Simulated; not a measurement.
# C₂H₅ClN₂: one molecule under many settings, part 2 of 2

Gaussian basis; the settings change from run to run.

### Step 9. BLYP/cc-pVTZ-DK

This run has charge +1, multiplicity 2, D3(BJ) dispersion.

in.yaml reads:

```yaml
crystal:
  periodic: [false, false, false]
  atoms:
    - {symbol: C, position_ang: [-0.956949, -0.247313, 1.341066]}
    - {symbol: N, position_ang: [0.189828, -0.416516, 0.502647]}
    - {symbol: C, position_ang: [0.370643, 0.186204, -0.571825]}
    - {symbol: N, position_ang: [1.502402, 0.098810, -1.326787]}
    - {symbol: Cl, position_ang: [-0.777601, 1.332116, -1.310838]}
    - {symbol: H, position_ang: [-1.695073, 0.451676, 0.933839]}
    - {symbol: H, position_ang: [-0.639180, 0.112611, 2.323719]}
    - {symbol: H, position_ang: [-1.438997, -1.216239, 1.496415]}
    - {symbol: H, position_ang: [1.421325, 0.316078, -2.304037]}
    - {symbol: H, position_ang: [2.106802, -0.668627, -1.081297]}
basis:
  gaussian: {orbitals: cc-pVTZ-DK}
total_charge: 1
magnetization: {spin_polarized: true, initial_magnetization: 1}
hamiltonian: {xc: {name: BLYP}, dispersion: d3bj}
output: {forces: true}
```

Command:

```
> dft run in.yaml --threads 4 --pin off --events-out ev --progress --plain --max-ram 10444MiB
```

Standard output:

```text
Functional definition: BLYP
  name "BLYP"
  cite "Becke, Phys. Rev. A 38, 3098 (1988) doi:10.1103/PhysRevA.38.3098"
  cite "Lee, Yang & Parr, Phys. Rev. B 37, 785 (1988) doi:10.1103/PhysRevB.37.785"
  parameter beta = 0.0042
  parameter a = 0.04918
  parameter b = 0.132
  parameter c = 0.2533
  parameter d = 0.349
  exchange = b88_x(beta = beta)
  correlation = lyp_c(a = a, b = b, c = c, d = d)
1264 factors; their error is unknown
mean field evaluation 1: about -17654.1150 eV, gradient 8.9e1 eV
mean field evaluation 2: about -17321.9839 eV, gradient 2.4e2 eV
mean field evaluation 4: about -17670.2311 eV, gradient 6.5e1 eV
mean field evaluation 8: about -17690.9089 eV, gradient 1.9e0 eV
mean field evaluation 16: about -17690.8972 eV, gradient 4.1e-3 eV
mean field evaluation 32: about -17690.8972 eV, gradient 6.1e-6 eV
mean field -17690.89723351 eV, -650.1284820107 hartree, gradient 6.1e-6 eV, S^2 0.755486; 5 other end points of the search recorded, 0 dependent functions left out
the calculation of the forces begins
reference -17690.89756418 eV, -650.1284941625 hartree; 24, 23 occupied and 200, 201 virtual orbitals, 1264 factors
Total energy: -17691.34849062 eV, -650.1450654036 hartree
Relativity: scalar
Atom 0 at    -0.956949    -0.247313     1.341066 Å, force    -0.295136     0.466606    -0.791928 eV/Å
Atom 1 at     0.189828    -0.416516     0.502647 Å, force    -0.178595    -1.665592     3.569258 eV/Å
Atom 2 at     0.370643     0.186204    -0.571825 Å, force     0.313979     2.732105    -4.015312 eV/Å
Atom 3 at     1.502402     0.098810    -1.326787 Å, force    -1.037738    -1.084667     0.981825 eV/Å
Atom 4 at    -0.777601     1.332116    -1.310838 Å, force    -0.160786     0.059089     0.132749 eV/Å
Atom 5 at    -1.695073     0.451676     0.933839 Å, force    -0.024741    -0.024916    -0.081479 eV/Å
Atom 6 at    -0.639180     0.112611     2.323719 Å, force     0.322098    -0.214386     0.388238 eV/Å
Atom 7 at    -1.438997    -1.216239     1.496415 Å, force     0.047182    -0.443403     0.261785 eV/Å
Atom 8 at     1.421325     0.316078    -2.304037 Å, force     0.213007     0.542646    -0.681918 eV/Å
Atom 9 at     2.106802    -0.668627    -1.081297 Å, force     0.800729    -0.367484     0.236781 eV/Å
Dipole moment:     0.395529    -0.409704     0.004282 e Å
```

Wall time 8 s (4 threads of Arm Neoverse V1, shared host).

Largest force 4.867 eV/Å, ⟨S²⟩ 0.755.

### Step 10. PBEsol/pcseg-2

This run has density fitting with def2-universal-jkfit, relativity set to scalar.

Changes to in.yaml since step 9:

```diff
@@ -14,6 +14,4 @@
 basis:
-  gaussian: {orbitals: cc-pVTZ-DK}
-total_charge: 1
-magnetization: {spin_polarized: true, initial_magnetization: 1}
-hamiltonian: {xc: {name: BLYP}, dispersion: d3bj}
+  gaussian: {orbitals: pcseg-2, fitting: {mean_field: def2-universal-jkfit}}
+hamiltonian: {xc: {name: PBEsol}, pseudopotentials: {relativity: scalar}}
 output: {forces: true}
```

The command is unchanged.

Standard output:

```text
Functional definition: PBEsol
  name "PBEsol"
  cite "Perdew et al., Phys. Rev. Lett. 100, 136406 (2008) doi:10.1103/PhysRevLett.100.136406"
  cite "Perdew, Burke & Ernzerhof, Phys. Rev. Lett. 77, 3865 (1996) doi:10.1103/PhysRevLett.77.3865"
  parent pbesol
  exchange = pbesol_x
  correlation = pbesol_c
522 factors; integrals over basis functions are off by at most 1.0e0 eV
mean field evaluation 1: about -17629.4135 eV, gradient 9.1e1 eV
mean field evaluation 2: about -17522.2841 eV, gradient 2.0e2 eV
mean field evaluation 4: about -17644.5198 eV, gradient 3.6e1 eV
mean field evaluation 8: about -17647.1858 eV, gradient 3.9e-1 eV
mean field evaluation 16: about -17647.1832 eV, gradient 1.4e-4 eV
mean field -17647.18318790 eV, -648.5220204649 hartree, gradient 2.6e-5 eV, S^2 0.000000; 0 other end points of the search recorded, 0 dependent functions left out
the calculation of the forces begins
reference -17647.18323276 eV, -648.5220221134 hartree; 24, 24 occupied and 200, 200 virtual orbitals, 522 factors
Total energy: -17647.18323276 eV, -648.5220221134 hartree
Relativity: scalar
Atom 0 at    -0.956949    -0.247313     1.341066 Å, force     0.279130    -0.078093    -0.137983 eV/Å
Atom 1 at     0.189828    -0.416516     0.502647 Å, force    -0.130603    -0.318803     0.597247 eV/Å
Atom 2 at     0.370643     0.186204    -0.571825 Å, force     0.128357     0.168127    -0.384129 eV/Å
Atom 3 at     1.502402     0.098810    -1.326787 Å, force    -0.065628     0.199499     0.185375 eV/Å
Atom 4 at    -0.777601     1.332116    -1.310838 Å, force    -0.180388     0.179506    -0.117216 eV/Å
Atom 5 at    -1.695073     0.451676     0.933839 Å, force    -0.214640     0.231909    -0.162756 eV/Å
Atom 6 at    -0.639180     0.112611     2.323719 Å, force     0.069347     0.093486     0.294119 eV/Å
Atom 7 at    -1.438997    -1.216239     1.496415 Å, force    -0.146409    -0.269443     0.067665 eV/Å
Atom 8 at     1.421325     0.316078    -2.304037 Å, force    -0.032759     0.134786    -0.461630 eV/Å
Atom 9 at     2.106802    -0.668627    -1.081297 Å, force     0.293593    -0.340973     0.119309 eV/Å
Dipole moment:     0.152461    -0.162928    -0.187550 e Å
```

It took 2 s on 4 threads of Arm Neoverse V1, shared host.

Largest force 0.689 eV/Å, dipole 1.40 D.

### Step 11. The runs in one table

```
               level  charge  multiplicity              geometry  functions  energy (eV)    time
      BCCD(T)/STO-3G       0             1               relaxed         34   -17446.836  0.35 s
    HSE06/def2-mTZVP       0             1                shaken        113   -17636.699   1.9 s
    PBE/x2c-TZVPPall       0             1               relaxed        236   -17690.599     2 s
r2SCAN50/aug-cc-pVDZ       0             1  shaken, point charge        164   -17645.387    10 s
   wB97M-V/def2-TZVP       0             1                shaken        191   -17656.067   4.3 s
      RPA/def2-mTZVP       0             1                shaken        113   -17636.739   3.2 s
     PBE/aug-cc-pVDZ       0             1               relaxed        164   -17647.618   2.4 s
     BLYP/cc-pVTZ-DK       1             2               relaxed        224   -17691.348     8 s
      PBEsol/pcseg-2       0             1               relaxed        224   -17647.183     2 s
```

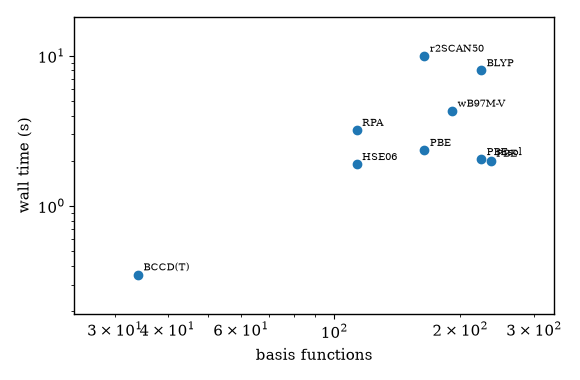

Wall time against the number of basis functions (shared host).

### Step 12. Results

What follows sums up all 2 parts.

| quantity | value |
| --- | --- |
| runs | 9 |
| quickest | BCCD(T)/STO-3G, 0.35 s |
| slowest | r2SCAN50/aug-cc-pVDZ, 10 s |
| spread of total energies, same state and geometry | 243.8 eV |
| dipole, same state and geometry | 1.36 to 1.40 D |

In words: Run time spans a factor of 29, from BCCD(T)/STO-3G to r2SCAN50/aug-cc-pVDZ. The jobs differ in tasks and options as well as level. The totals spread over 244 eV; they can't be compared across methods or bases. Some of these runs are scalar-relativistic and others not, which shifts the totals of all-electron atoms past neon by several eV an atom and more; core potentials, where a basis has them, take the core out of the total altogether. At the PBE0-D4/def2-TZVP geometry and in the same state, the sound runs without point charges leave forces up to 1.37 eV/Å (PBE/aug-cc-pVDZ), against 28.9 eV/Å where the atoms were moved.
